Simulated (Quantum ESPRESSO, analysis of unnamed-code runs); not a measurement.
**Vibrations at C_Si in Si3N4 (P6_3/m) from displaced atoms (Quantum ESPRESSO)**

Aim: the highest vibrational modes at C_Si in Si3N4 (P6_3/m), charge −1, from forces under small displacements. Model: a cell of 126 host atoms with 1 Si taken out and 1 C put in.

Calculated with Quantum ESPRESSO 7.5; Quantum ESPRESSO plane-wave DFT, PBEsol, GBRV 1.5 PBEsol potentials; relaxation and finite-displacement force constants of a defect supercell.

## Step 1: Starting point

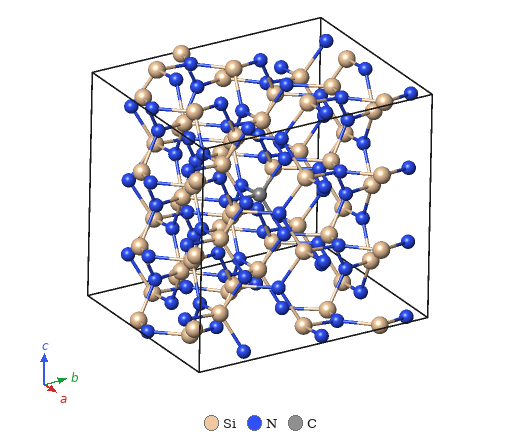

Start, viewed slightly off an axis; silicon light orange, nitrogen blue, carbon grey. Some periodic images of atoms are drawn too.

The cell holds 126 atoms: 53 Si, 72 N and 1 C. Cell: a = 13.212 Å, b = 13.212 Å, c = 8.735 Å, α = 90.0°, β = 90.0°, γ = 120.0°. It derives from Si3N4. Nearest the centre at fractional (0.353, 0.473, 0.583): C44 at 0.02 Å, N62 at 1.73 Å, N67 at 1.73 Å, N113 at 1.75 Å, N71 at 1.77 Å, Si86 at 2.91 Å, Si2 at 2.93 Å, Si56 at 3.00 Å. The cell carries charge −1.

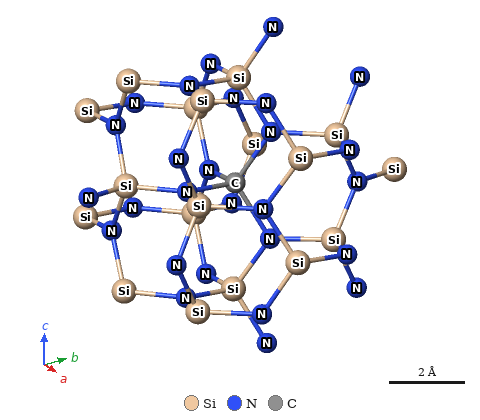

The atoms within 5 Å of the centre.

The host's cell was relaxed beforehand at this level; the supercell's shortest repeat is 8.7 Å, and it is sampled at the zone centre.

## Step 2: Relaxation

Harmonic modes want a structure without forces; the start is slightly displaced and has no symmetry.

The input, pw.in:

```
&CONTROL
  calculation = 'relax'
  prefix = 'pwscf'
  outdir = './tmp'
  pseudo_dir = './pseudo'
  tprnfor = .true.
  disk_io = 'low'
  nstep = 90
  forc_conv_thr = 0.00047
  etot_conv_thr = 0.0001
/
&SYSTEM
  ibrav = 0
  A = 13.21198699
  nat = 126
  ntyp = 3
  ecutwfc = 45
  ecutrho = 360
  nbnd = 297
  occupations = 'smearing'
  smearing = 'fd'
  degauss = 0.00073499
  nspin = 2
  starting_magnetization(1) = 0.125
  starting_magnetization(2) = 0.1
  starting_magnetization(3) = 0.125
  tot_magnetization = 1
  tot_charge = -1
  nosym = .true.
/
&ELECTRONS
  conv_thr = 1d-07
  electron_maxstep = 100
  mixing_beta = 0.3
/
&IONS
  ion_dynamics = 'bfgs'
/
ATOMIC_SPECIES
Si    28.0850 si_pbesol_v1.uspp.F.UPF
N     14.0070 n_pbesol_v1.2.uspp.F.UPF
C     12.0110 c_pbesol_v1.2.uspp.F.UPF
CELL_PARAMETERS alat
   0.8660254016    0.5000000037    0.0000000000
  -0.8660254016    0.5000000037    0.0000000000
   0.0000000000    0.0000000000    0.6611289260
ATOMIC_POSITIONS alat
Si    -0.6816013114    0.4133733681    0.1649709939
Si    -0.1052635581    0.4125179900    0.1641563828
[... 7 atom lines left out ...]
Si    -0.0175083417    0.2031425801    0.1654108749
[... 3 atom lines left out ...]
Si     0.1210223673    0.3838935834    0.1653546450
[... 5 atom lines left out ...]
N      0.0007575450    0.3349665391    0.1645151301
[... 4 atom lines left out ...]
N     -0.2110041632    0.3348672768    0.1667093616
[... 15 atom lines left out ...]
N      0.1067646353    0.5141196912    0.1651475699
[... 2 atom lines left out ...]
C     -0.1033932902    0.4120742722    0.3865429542
[... 2 atom lines left out ...]
Si    -0.1213306883    0.6151247151    0.2767176472
[... 1 atom line left out ...]
Si    -0.2724891891    0.2953517158    0.2768975776
[... 2 atom lines left out ...]
Si    -0.0168877098    0.2027715921    0.3853180293
[... 3 atom lines left out ...]
Si     0.1204315963    0.3817688270    0.3864929264
[... 2 atom lines left out ...]
Si     0.1029941955    0.5855851335    0.2769866587
[... 2 atom lines left out ...]
N     -0.0003427231    0.3331613985    0.3856837690
[... 3 atom lines left out ...]
N      0.0008872007    0.6676103407    0.2765164625
N     -0.2109955889    0.3366977281    0.3842432424
[... 3 atom lines left out ...]
N     -0.1066773270    0.4861626723    0.2736041290
[... 1 atom line left out ...]
N     -0.3927692707    0.3498121810    0.2744934143
N      0.1831417457    0.3495792225    0.2743671732
[... 2 atom lines left out ...]
N     -0.1859943115    0.6492249427    0.3858803932
[... 1 atom line left out ...]
N     -0.0758975913    0.1634409949    0.2764784503
[... 3 atom lines left out ...]
N      0.1066388642    0.5122925013    0.3848728076
[... 2 atom lines left out ...]
Si    -0.1053204474    0.4143178147    0.6062138075
[... 2 atom lines left out ...]
Si    -0.1223331886    0.6168121159    0.4950698464
[... 1 atom line left out ...]
Si    -0.2717867420    0.2952984455    0.4978017051
[... 2 atom lines left out ...]
Si    -0.0169663920    0.2032921242    0.6048122376
[... 3 atom lines left out ...]
Si     0.1229306433    0.3848630079    0.6070757763
[... 2 atom lines left out ...]
Si     0.1059688696    0.5875967052    0.4957803228
[... 2 atom lines left out ...]
N     -0.0012591475    0.3332574273    0.6070267413
[... 3 atom lines left out ...]
N      0.0006551429    0.6683974135    0.4954906584
N     -0.2111613004    0.3351950691    0.6060325452
[... 3 atom lines left out ...]
N     -0.1052103947    0.4841813119    0.4970743950
[... 1 atom line left out ...]
N     -0.3902737483    0.3495450790    0.4951734356
N      0.1833236979    0.3498157826    0.4975260151
[... 4 atom lines left out ...]
N     -0.0776251589    0.1671463401    0.4965187799
[... 3 atom lines left out ...]
N      0.1062416386    0.5140201112    0.6067578749
N      0.6865767855    0.5150369933    0.6051500715
K_POINTS gamma
```

Launch:

```sh
> OMP_NUM_THREADS=1 mpirun -n 8 pw.x -in pw.in > pw.out
```

The program printed:

```text
[shortened: banners, details of potentials and solvers, and blank lines are left out]
     gamma-point specific algorithms are used
     one sub-group per band group will be used
     scalapack distributed-memory algorithm (size of sub-group:  2*  2 procs)
     bravais-lattice index     =            0
     lattice parameter (alat)  =      24.9670  a.u.
     unit-cell volume          =    8910.8228 (a.u.)^3
     number of atoms/cell      =          126
     number of atomic types    =            3
     number of electrons       =       577.00 (up: 289.00, down: 288.00)
     number of Kohn-Sham states=          297
     kinetic-energy cutoff     =      45.0000  Ry
     charge density cutoff     =     360.0000  Ry
     scf convergence threshold =      1.0E-07
     mixing beta               =       0.3000
     number of iterations used =            8  plain     mixing
     energy convergence thresh.=      1.0E-04
     force convergence thresh. =      4.7E-04
     Exchange-correlation= SLA  PW   PSX  PSC
                           (   1   4  10   8   0   0   0)
     nstep                     =           90
     crystal axes: (cart. coord. in units of alat)
               a(1) = (   0.866025   0.500000   0.000000 )
               a(2) = (  -0.866025   0.500000   0.000000 )
               a(3) = (   0.000000   0.000000   0.661129 )
     PseudoPot. # 1 for Si read from file:
     si_pbesol_v1.uspp.F.UPF
     Pseudo is Ultrasoft + core correction, Zval =  4.0
[...]
PseudoPot. # 2 for N  read from file:
     n_pbesol_v1.2.uspp.F.UPF
     Pseudo is Ultrasoft + core correction, Zval =  5.0
     PseudoPot. # 3 for C  read from file:
     c_pbesol_v1.2.uspp.F.UPF
     Pseudo is Ultrasoft + core correction, Zval =  4.0
     atomic species   valence    mass     pseudopotential
     Si                4.00    28.08500     Si( 1.00)
     N                 5.00    14.00700     N ( 1.00)
     C                 4.00    12.01100     C ( 1.00)
     Starting magnetic structure
     atomic species   magnetization
     Si              0.125
     N               0.100
     C               0.125
     No symmetry found
     site n.     atom                  positions (alat units)
         1        Si     tau(   1) = (  -0.6816013   0.4133734   0.1649710  )
         2        Si     tau(   2) = (  -0.1052636   0.4125180   0.1641564  )
         3        Si     tau(   3) = (   0.4731661   0.4145558   0.1647234  )
         4        Si     tau(   4) = (   0.1668215   0.1167880   0.0554993  )
[...]
number of k points=     1  Fermi-Dirac smearing, width (Ry)=  0.0007
                       cart. coord. in units 2pi/alat
        k(    1) = (   0.0000000   0.0000000   0.0000000), wk =   1.0000000
     Dense  grid:   513950 G-vectors     FFT dimensions: ( 160, 160, 100)
     Smooth grid:   181680 G-vectors     FFT dimensions: ( 108, 108,  72)
     Generating pointlists ...
     new r_m :   0.0522 (alat units)  1.3032 (a.u.) for type    1
     new r_m :   0.0522 (alat units)  1.3032 (a.u.) for type    2
     new r_m :   0.0535 (alat units)  1.3368 (a.u.) for type    3
     starting charge     575.9650, renormalised to     577.0000
     Self-consistent Calculation
     iteration #  1     ecut=    45.00 Ry     beta= 0.30
     total energy              =   -1970.80545509 Ry
     estimated scf accuracy    <      34.59439939 Ry
     total magnetization       =     1.00 Bohr mag/cell
     absolute magnetization    =     4.14 Bohr mag/cell
     iteration #  2     ecut=    45.00 Ry     beta= 0.30
     total energy              =   -1973.57761997 Ry
     estimated scf accuracy    <       3.57370057 Ry
     total magnetization       =     1.00 Bohr mag/cell
[...]
c_bands:  1 eigenvalues not converged
[...]
[... 211 further cycles ...]
[...]
iteration #  5     ecut=    45.00 Ry     beta= 0.30
     total energy              =   -1974.67070681 Ry
     estimated scf accuracy    <          7.5E-09 Ry
     total magnetization       =     1.00 Bohr mag/cell
     absolute magnetization    =     1.11 Bohr mag/cell
     iteration #  6     ecut=    45.00 Ry     beta= 0.30
     Magnetic moment per site  (integrated on atomic sphere of radius R)
     atom   1 (R=0.051)  charge=  0.5681  magn=  0.0001
     atom   2 (R=0.051)  charge=  0.5822  magn=  0.0023
     atom   3 (R=0.051)  charge=  0.5690  magn=  0.0000
     atom   4 (R=0.051)  charge=  0.5697  magn=  0.0000
[...]
End of self-consistent calculation
 ------ SPIN UP ------------
          k = 0.0000 0.0000 0.0000 ( 22728 PWs)   bands (ev):
   -10.4016  -9.9991  -9.5549  -9.5231  -9.4308  -9.3670  -9.3333  -9.0323
    -8.8733  -8.8206  -8.6571  -8.5521  -8.4134  -8.3983  -8.3806  -8.3727
    -8.3184  -8.3046  -8.2431  -8.1695  -8.1235  -8.1139  -8.0536  -8.0017
    -7.9389  -7.9183  -7.8945  -7.8842  -7.8580  -7.7862  -7.6374  -7.5899
[...]
12.6872
 ------ SPIN DOWN ----------
          k = 0.0000 0.0000 0.0000 ( 22728 PWs)   bands (ev):
   -10.2710  -9.9198  -9.5535  -9.5214  -9.4269  -9.3550  -9.3303  -9.0145
    -8.8707  -8.8105  -8.6533  -8.5374  -8.4106  -8.3973  -8.3793  -8.3714
    -8.3128  -8.3005  -8.2401  -8.1596  -8.1220  -8.1125  -8.0466  -7.9909
    -7.9373  -7.9168  -7.8872  -7.8795  -7.8528  -7.7755  -7.6315  -7.5867
[...]
12.6946
     the spin up/dw Fermi energies are    11.3386    9.8826 ev
!    total energy              =   -1974.67070681 Ry
     estimated scf accuracy    <          5.8E-10 Ry
     smearing contrib. (-TS)   =       0.00000000 Ry
     internal energy E=F+TS    =   -1974.67070681 Ry
     The total energy is F=E-TS. E is the sum of the following terms:
     one-electron contribution =    -237.19081639 Ry
     hartree contribution      =     476.36961615 Ry
     xc contribution           =    -631.11001864 Ry
     ewald contribution        =   -1582.73948793 Ry
     total magnetization       =     1.00 Bohr mag/cell
     absolute magnetization    =     1.11 Bohr mag/cell
     convergence has been achieved in   6 iterations
     Forces acting on atoms (cartesian axes, Ry/au):
     atom    1 type  1   force =    -0.00005382    0.00013412    0.00010241
     atom    2 type  1   force =    -0.00004880   -0.00011087   -0.00025789
     atom    3 type  1   force =     0.00008481   -0.00007881    0.00013006
     atom    4 type  1   force =    -0.00002140   -0.00012175    0.00013454
[...]
Total force =     0.001953     Total SCF correction =     0.000049
     Energy error            =      9.4E-06 Ry
     Gradient error          =      5.1E-04 Ry/Bohr
     number of scf cycles    =  27
     number of bfgs steps    =  26
     energy             old  =   -1974.6706973763 Ry
     energy             new  =   -1974.6707068144 Ry
     CASE: energy            _new < energy            _old
     new trust radius        =       0.0015563527 bohr
     new conv_thr            =       0.0000000010 Ry
ATOMIC_POSITIONS (alat)
Si              -0.6809748621        0.4132904732        0.1654792854
Si              -0.1024832120        0.4169257766        0.1659264907
Si               0.4714416177        0.4142505465        0.1660634166
Si               0.1676233745        0.1157198550        0.0554292941
[...]
Generating pointlists ...
     Self-consistent Calculation
     iteration #  1     ecut=    45.00 Ry     beta= 0.30
     total energy              =   -1974.67071224 Ry
     estimated scf accuracy    <       0.00000414 Ry
     total magnetization       =     1.00 Bohr mag/cell
     absolute magnetization    =     1.11 Bohr mag/cell
     iteration #  2     ecut=    45.00 Ry     beta= 0.30
     total energy              =   -1974.67071189 Ry
     estimated scf accuracy    <       0.00000120 Ry
     total magnetization       =     1.00 Bohr mag/cell
[...]
iteration #  5     ecut=    45.00 Ry     beta= 0.30
     total energy              =   -1974.67071209 Ry
     estimated scf accuracy    <          4.7E-09 Ry
     total magnetization       =     1.00 Bohr mag/cell
     absolute magnetization    =     1.11 Bohr mag/cell
     iteration #  6     ecut=    45.00 Ry     beta= 0.30
     Magnetic moment per site  (integrated on atomic sphere of radius R)
     atom   1 (R=0.051)  charge=  0.5681  magn=  0.0001
     atom   2 (R=0.051)  charge=  0.5822  magn=  0.0023
     atom   3 (R=0.051)  charge=  0.5690  magn=  0.0000
     atom   4 (R=0.051)  charge=  0.5697  magn=  0.0000
[...]
End of self-consistent calculation
 ------ SPIN UP ------------
          k = 0.0000 0.0000 0.0000 ( 22728 PWs)   bands (ev):
   -10.4035  -9.9996  -9.5549  -9.5230  -9.4306  -9.3671  -9.3331  -9.0327
    -8.8733  -8.8205  -8.6569  -8.5524  -8.4133  -8.3983  -8.3806  -8.3726
    -8.3186  -8.3045  -8.2430  -8.1695  -8.1234  -8.1138  -8.0537  -8.0020
    -7.9388  -7.9182  -7.8947  -7.8842  -7.8579  -7.7863  -7.6376  -7.5899
[...]
12.6874
 ------ SPIN DOWN ----------
          k = 0.0000 0.0000 0.0000 ( 22728 PWs)   bands (ev):
   -10.2721  -9.9209  -9.5535  -9.5213  -9.4268  -9.3551  -9.3301  -9.0149
    -8.8707  -8.8105  -8.6532  -8.5377  -8.4106  -8.3973  -8.3792  -8.3713
    -8.3130  -8.3004  -8.2400  -8.1596  -8.1218  -8.1124  -8.0467  -7.9911
    -7.9372  -7.9167  -7.8874  -7.8795  -7.8527  -7.7756  -7.6317  -7.5867
[...]
12.6948
     the spin up/dw Fermi energies are    11.3386    9.8825 ev
!    total energy              =   -1974.67071209 Ry
     estimated scf accuracy    <          3.7E-10 Ry
     smearing contrib. (-TS)   =       0.00000000 Ry
     internal energy E=F+TS    =   -1974.67071209 Ry
     The total energy is F=E-TS. E is the sum of the following terms:
     one-electron contribution =    -237.21061217 Ry
     hartree contribution      =     476.37928052 Ry
     xc contribution           =    -631.11021679 Ry
     ewald contribution        =   -1582.72916366 Ry
     total magnetization       =     1.00 Bohr mag/cell
     absolute magnetization    =     1.11 Bohr mag/cell
     convergence has been achieved in   6 iterations
     Forces acting on atoms (cartesian axes, Ry/au):
     atom    1 type  1   force =    -0.00003678    0.00005677    0.00005929
     atom    2 type  1   force =    -0.00006917   -0.00006702   -0.00005063
     atom    3 type  1   force =     0.00008824   -0.00008181    0.00004491
     atom    4 type  1   force =    -0.00000626   -0.00011468    0.00009889
[...]
Total force =     0.001476     Total SCF correction =     0.000035
     Energy error            =      5.3E-06 Ry
     Gradient error          =      3.9E-04 Ry/Bohr
     bfgs converged in  28 scf cycles and  27 bfgs steps
     (criteria: energy <  1.0E-04 Ry, force <  4.7E-04 Ry/Bohr)
     End of BFGS Geometry Optimization
     Final energy             =   -1974.6707120943 Ry
Begin final coordinates
ATOMIC_POSITIONS (alat)
Si              -0.6809748621        0.4132904732        0.1654792854
Si              -0.1024832120        0.4169257766        0.1659264907
Si               0.4714416177        0.4142505465        0.1660634166
Si               0.1676233745        0.1157198550        0.0554292941
[...]
End final coordinates
   JOB DONE.
```

Elapsed: 51 min, on 8 MPI ranks of Arm Neoverse V1, shared host; peak memory 4.6 GiB.

(Continued in part 2 of 2.)

[Logs are printed without paths, hosts, clocks, repeated set-up lines and the standing remarks that a program may print on its own settings, such as how far it seeks lower states.]

[Hosts, paths, dates, database ids (printed as entryN), source tags and the programs' standing remarks are cut or masked in the printed files.]
